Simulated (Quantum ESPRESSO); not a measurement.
# AgBr: vibrational entropy S against temperature, fitted and tested on a withheld row

The database entry behind the starting cell differs from later determinations by our own check (about 0.6 % short of the room-temperature cell), so it need not match the best structure at ambient conditions.

System: AgBr, 1 Ag and 1 Br in the cell, space group Fm-3m. Cell as run: a = 3.949, b = 3.949, c = 3.949 Å, angles 60.0, 60.0, 60.0°, 2 atoms. From the study “AgBr (Fm-3m): interpolated phonons against the q mesh”.

Method: DFT LDA, scalar-relativistic, plane waves, JTH PAW pseudopotentials (Quantum ESPRESSO 7.5). Settings shared by all rows: cutoff 40 Ry, 12×12×12 k-mesh, fixed occupations, 4×4×4 q-mesh, acoustic sum rule “simple”, DOS mesh 14×14×14. These are harmonic frequencies at zero temperature: anharmonic shifts and linewidths and thermal expansion are left out.

Harmonic thermodynamic functions per atom, summed over the density of states scaled to three modes an atom; melting is ignored.

The table, with one value held back:

```
temperature (K)  vibrational entropy S (J/mol-atom/K)
              0                                  0.00
             50                                 11.27
            100                                 24.46
            200                                 40.49
            300                                 50.36
            400                                 57.45
            500                                 62.97
            600                                 67.50
            700                                 71.33
            800                                 74.65
            900                                 77.58
           1000                                     ?
```

**Question.** Fit the rows given and predict the vibrational entropy S at temperature = 1000 K.

**Law.** At high temperature the harmonic entropy is S = 3R [ln(T/θ₀) + 1] + b/T², with kθ₀ the geometric mean of ħω, so S − 3R ln T is a straight line in 1/T² (3R = 24.943 J/(mol K), T in K). Only rows from 300 K up are used. In symbols, S − 3R ln T = c0 + c1 (10⁴/T²), with vibrational entropy S in J/mol-atom/K.

**Fit.** Least squares on 7 rows: the means are 0.0413953 for 10⁴/T² and -92.0388 for S − 3R ln T; the sums about the means are Sxx = 0.00744136 and Sxy = 0.0136981. So c1 = Sxy/Sxx = 1.8408 and c0 = -92.0388 − c1 × 0.0413953 = -92.115.

```csv
temperature (K),10⁴/T²,S − 3R ln T,computed,fit,computed − fit
300,0.11111,-91.9117,50.36,50.361,-0.001
400,0.0625,-91.9975,57.45,57.448,0.002
500,0.04,-92.0435,62.97,62.972,-0.002
600,0.027778,-92.0612,67.50,67.497,0.003
700,0.020408,-92.0762,71.33,71.329,0.001
800,0.015625,-92.0869,74.65,74.651,-0.001
900,0.012346,-92.0949,77.58,77.583,-0.003
```

The intercept is 3R (1 − ln θ₀), so θ₀ = exp(1 − c0/3R) = 109 K, or 75.9 cm⁻¹.

**Prediction.** At temperature = 1000 K, 10⁴/T² = 0.01, the fit gives S − 3R ln T = -92.0966, so the law predicts 80.206 J/mol-atom/K. The computed value is 80.21 J/mol-atom/K, within one unit of its last digit of the prediction. The row lies beyond the fitted rows, so this is an extrapolation.

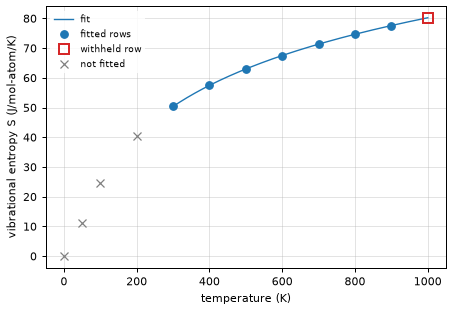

The rows, the fitted law and the withheld row.

Wall times in the study that this comes from, which may hold more runs than are used here (LDA, AgBr, 2 atoms, k-mesh 12×12×12, cutoff 40 Ry), on shared hosts:

| program | run | q-mesh | hardware | wall time |
| --- | --- | --- | --- | --- |
| Quantum ESPRESSO's pw.x | SCF | – | 4 MPI ranks of Intel Xeon 6975P-C (Granite Rapids) | 4.3 s |
| Quantum ESPRESSO's ph.x | phonons by linear response | 4×4×4 | 4 MPI ranks of Intel Xeon 6975P-C (Granite Rapids) | 22 min |
| Quantum ESPRESSO's matdyn.x | phonon density of states | 4×4×4 | 1 thread of Intel Xeon 6975P-C (Granite Rapids) | 1.5 s |

Each time is that of one step. Some steps read the files of earlier runs, which need not all be listed here.

[Host names and launcher messages were left out of these logs when they were recorded.]

[Logs are printed without paths, hosts, clocks, repeated set-up lines and the standing remarks that a program may print on its own settings, such as how far it seeks lower states.]

[Hosts, paths, dates, database ids (printed as entryN), source tags and the programs' standing remarks are cut or masked in the printed files.]
